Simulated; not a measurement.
# BAs: vibrational heat capacity

BAs (space group F4̄3m, No. 216); a = 4.784 Å. The phonons behind the curve were computed with r²SCAN by density-functional perturbation theory on 4 × 4 × 4 wavevectors, at the computed lattice constants.

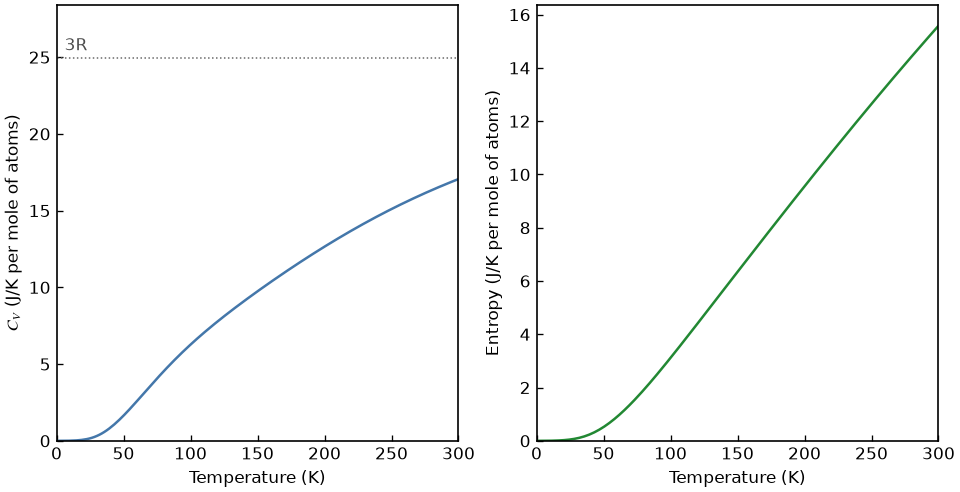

At 300 K the heat capacity is 17.1 J/K per mole of atoms, 68 % of the classical 3R = 24.9. Half of 3R is reached at 197 K. The highest phonon frequency is 737 cm⁻¹, which corresponds to 1060 K: far below that temperature the stiffest modes are hardly excited. The vibrational entropy at 300 K is 15.6 J/K per mole of atoms. All of this is harmonic, at constant volume.

Run time: 14 min on 4 threads of Arm Neoverse V1, shared host (DFPT phonons, r2SCAN, BAs, 2 atoms, k-mesh 12×12×12, cutoff 500 eV, q-mesh 4×4×4).
